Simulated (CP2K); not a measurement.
# C2H2Cl2 (cis-1,2-Dichloroethene): PBE/TZV2P-MOLOPT-PBE-GTH (core potential)

Aim: the vertical ionisation energy of C2H2Cl2 (cis-1,2-Dichloroethene) at PBE/TZV2P-MOLOPT-PBE-GTH (core potential), from 2 runs. 

The results are computed with CP2K 2026.2.

1 further run of the same task is left out (set aside as unsound or not needed).

**What was measured.**

NIST CCCBDB quotes, for the gas: dipole moment 1.9 D.

The results are compared with them further down.

## 1. Starting point

C2H2Cl2: 6 atoms, total charge 0, spin state singlet. As SMILES, `Cl/C=C\Cl`. Geometry: relaxed at PBE0-D4/def2-TZVP.

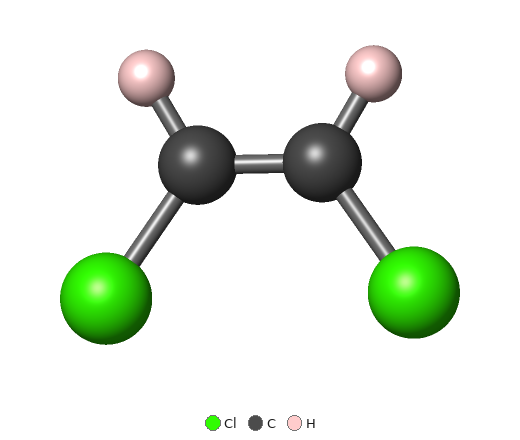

Viewed from a chosen angle; chlorine green, carbon dark grey, hydrogen pink.

## 2. The energy at PBE/TZV2P-MOLOPT-PBE-GTH (core potential)

The input, mol.inp:

```
&global
 project_name mol
 run_type ENERGY
 print_level MEDIUM
&end

&force_eval
 method QS
 &dft
  basis_set_file_name BASIS_MOLOPT_UZH
  potential_file_name POTENTIAL_UZH
  # Quickstep
  &qs
   method GPW
   eps_default 1.0E-10
  &end
  &mgrid
   cutoff 400
   rel_cutoff 50
   ngrids 4
  &end
  &poisson
   periodic NONE
   poisson_solver MULTIPOLE
  &end
  # SCF settings
  &scf
   scf_guess ATOMIC
   eps_scf 1.0E-06
   max_scf 100
   added_mos 3
   &diagonalization
    algorithm STANDARD
   &end
   &mixing
    method BROYDEN_MIXING
    alpha 0.2
    nbuffer 8
   &end
  &end
  &xc
   &xc_functional PBE
   &end
  &end
  # extra output
  &print
   &moments
    periodic F
    reference COM
    max_moment 1
   &end
   &mo ON
    energies T
    occupation_numbers T
    ndigits 6
    &each
     qs_scf 0
    &end
    add_last NUMERIC
   &end
   &hirshfeld OFF
   &end
  &end
 &end
 &subsys
  &cell
   abc 10.6 10.4 7.8
   periodic NONE
  &end
  &coord
   Cl     6.237305     3.501300     3.490760
   C      6.163695     5.152500     3.910000
   C      5.046335     5.851580     4.039690
   Cl     3.475215     5.229410     3.811350
   H      7.124785     5.622030     4.072480
   H      5.084275     6.898700     4.309240
  &end
  &kind Cl
   basis_set TZV2P-MOLOPT-PBE-GTH-q7
   potential GTH-PBE-q7
  &end
  &kind C
   basis_set TZV2P-MOLOPT-PBE-GTH-q4
   potential GTH-PBE-q4
  &end
  &kind H
   basis_set TZV2P-MOLOPT-PBE-GTH-q1
   potential GTH-PBE-q1
  &end
 &end
&end
```

The run is started by

```bash
$ OMP_NUM_THREADS=1 cp2k.psmp -i mol.inp -o mol.out
```

Standard output:

```text
CP2K| version string:                                       CP2K version 2026.2
[...]
 GLOBAL| Method name                                                        CP2K
[...]
 GLOBAL| Run type                                                         ENERGY
[...]
 DFT| Spin restricted Kohn-Sham (RKS) calculation                            RKS
 DFT| Multiplicity                                                             1
[...]
 DFT| Charge                                                                   0
[...]
 FUNCTIONAL| PBE:
 QS| Method:                                                                 GPW
[...]
 QS| Density cutoff [a.u.]:                                                200.0
[...]
 QS| Relative density cutoff [a.u.]:                                        25.0
[...]
                             - Atoms:                                          6
[...]
                             - Spherical basis functions:                    144
[...]
 Number of electrons:                                                         24
[...]
     1 NoMix/Diag. 0.20E+00    0.7     0.78209275       -42.4024510809 -4.24E+01
[...]
    25 Broy./Diag. 0.20E+00    1.0     0.00000049       -42.5001449663 -3.95E-06
  *** SCF run converged in    25 steps ***
[...]
  Overlap energy of the core charge distribution:               0.00000192253625
  Self energy of the core charge distribution:                -96.87939256167188
  Core Hamiltonian energy:                                     24.74178240088681
  Hartree energy:                                              39.61462640964866
  Exchange-correlation energy:                                 -9.97716313766273
  Total energy:                                               -42.50014496626291
[...]
                     Mulliken Population Analysis
 #  Atom  Element  Kind  Atomic population                           Net charge
       1     Cl       1          7.261787                             -0.261787
       2     C        2          3.741111                              0.258889
       3     C        2          3.741250                              0.258750
       4     Cl       1          7.261178                             -0.261178
       5     H        3          0.997395                              0.002605
       6     H        3          0.997279                              0.002721
 # Total charge                             24.000000                 -0.000000
[...]
  Dipole moment [Debye]
    X=  0.9204664E+00 Y=  0.1402112E+01 Z=  0.4080551E+00  Total=      1.7261764
 ENERGY| Total FORCE_EVAL ( QS ) energy [hartree]            -42.500144966262908
[...]
```

It took 24 s on 1 thread of Arm Neoverse V2, shared host; peak memory 1.1 GiB.

## 3. The doublet cation

The input, job.inp:

```
&FORCE_EVAL
  METHOD Quickstep
  &DFT
    BASIS_SET_FILE_NAME BASIS_MOLOPT_UZH
    POTENTIAL_FILE_NAME POTENTIAL_UZH
    CHARGE 1
    MULTIPLICITY 2
    UKS T
    &QS
      METHOD GPW
      EPS_DEFAULT 1.0E-10
    &END
    # plane-wave cutoff in Ry
    &MGRID
      CUTOFF 400
      REL_CUTOFF 50
      NGRIDS 4
    &END
    &POISSON
      PERIODIC NONE
      POISSON_SOLVER MULTIPOLE
    &END
    &SCF
      SCF_GUESS ATOMIC
      EPS_SCF 1.0E-06
      MAX_SCF 50
      &OT
        MINIMIZER DIIS
        PRECONDITIONER FULL_SINGLE_INVERSE
      &END
      &OUTER_SCF
        EPS_SCF 1.0E-06
        MAX_SCF 10
      &END
    &END
    &XC
      &XC_FUNCTIONAL PBE
      &END
    &END
    # extra output
    &PRINT
      &MOMENTS
        PERIODIC F
        REFERENCE COM
        MAX_MOMENT 1
      &END
      &MO_CUBES
        NLUMO 3
        NHOMO -1
        WRITE_CUBE F
      &END
      &HIRSHFELD OFF
      &END
    &END
  &END
  # structure
  &SUBSYS
    &CELL
      ABC 10.6 10.4 7.8
      PERIODIC NONE
    &END
    &COORD
      Cl     6.237305     3.501300     3.490760
      C      6.163695     5.152500     3.910000
      C      5.046335     5.851580     4.039690
      Cl     3.475215     5.229410     3.811350
      H      7.124785     5.622030     4.072480
      H      5.084275     6.898700     4.309240
    &END
    &KIND Cl
      BASIS_SET TZV2P-MOLOPT-PBE-GTH-q7
      POTENTIAL GTH-PBE-q7
    &END
    &KIND C
      BASIS_SET TZV2P-MOLOPT-PBE-GTH-q4
      POTENTIAL GTH-PBE-q4
    &END
    &KIND H
      BASIS_SET TZV2P-MOLOPT-PBE-GTH-q1
      POTENTIAL GTH-PBE-q1
    &END
  &END
&END

&GLOBAL
  PROJECT job
  RUN_TYPE ENERGY
  PRINT_LEVEL MEDIUM
&END
```

The run is started by

```bash
$ OMP_NUM_THREADS=1 cp2k.psmp job.inp > job.out
```

Standard output:

```text
CP2K| version string:                                       CP2K version 2026.2
[...]
 GLOBAL| Method name                                                        CP2K
[...]
 GLOBAL| Run type                                                         ENERGY
[...]
 DFT| Spin unrestricted (spin-polarized) Kohn-Sham calculation               UKS
 DFT| Multiplicity                                                             2
[...]
 DFT| Charge                                                                   1
[...]
 FUNCTIONAL| PBE:
 QS| Method:                                                                 GPW
[...]
 QS| Density cutoff [a.u.]:                                                200.0
[...]
 QS| Relative density cutoff [a.u.]:                                        25.0
[...]
                             - Atoms:                                          6
[...]
                             - Spherical basis functions:                    144
[...]
 Number of electrons:                                                         12
[...]
     1 OT DIIS     0.80E-01    1.2     0.05706223       -40.6039304781 -4.06E+01
[...]
    47 OT DIIS     0.80E-01    1.3     0.00000095       -42.1580607012 -1.01E-09
  *** SCF run converged in    47 steps ***
[...]
  Overlap energy of the core charge distribution:               0.00000192253625
  Self energy of the core charge distribution:                -96.87939256167188
  Core Hamiltonian energy:                                     24.37003257348793
  Hartree energy:                                              39.99786690340884
  Exchange-correlation energy:                                 -9.64656953892685
  Total energy:                                               -42.15806070116572
[...]
                     Mulliken Population Analysis
 #  Atom  Element  Kind  Atomic population (alpha,beta) Net charge  Spin moment
       1     Cl       1         3.584126     3.329545     0.086328     0.254581
       2     C        2         1.962932     1.707454     0.329614     0.255478
       3     C        2         1.962508     1.707867     0.329624     0.254641
       4     Cl       1         3.583982     3.328599     0.087418     0.255383
       5     H        3         0.453271     0.463341     0.083388    -0.010070
       6     H        3         0.453180     0.463194     0.083627    -0.010014
 # Total charge and spin       12.000000    11.000000     1.000000     1.000000
[...]
  Dipole moment [Debye]
    X=  0.1517669E+01 Y=  0.2319127E+01 Z=  0.6678581E+00  Total=      2.8509128
[...]
 HOMO - LUMO gap [eV] :    1.370292
 ENERGY| Total FORCE_EVAL ( QS ) energy [hartree]            -42.158060701165724
[...]
```

Wall time 63 s (1 thread of Arm Neoverse V2, shared host); peak memory 0.84 GiB.

## 4. Results

Level: PBE/TZV2P-MOLOPT-PBE-GTH (core potential).

| quantity | value |
| --- | --- |
| singlet C2H2Cl2: total energy | -42.50014 Eh |
| singlet C2H2Cl2: dipole moment | 1.73 D |
| singlet C2H2Cl2: HOMO energy | -6.16 eV |
| singlet C2H2Cl2: LUMO energy | -1.41 eV |
| singlet C2H2Cl2: HOMO–LUMO gap | 4.75 eV |
| doublet cation: total energy | -42.15806 Eh |
| doublet cation: HOMO energy (highest over α and β) | -13.33 eV |
| doublet cation: LUMO energy (lowest over α and β) | -12.46 eV |
| doublet cation: ⟨S²⟩ | 0.752 |
| vertical ionisation energy (to the doublet cation) | 9.309 eV |

The vertical ionisation energy comes to 9.31 eV (215 kcal/mol). −ε(HOMO) before ionisation, 6.16 eV, is 3.15 eV below this ionisation energy. At PBE/TZV2P-MOLOPT-PBE-GTH: The measured dipole moment is 1.90 D (NIST CCCBDB); the computed value is 0.17 D (9 %) too low.
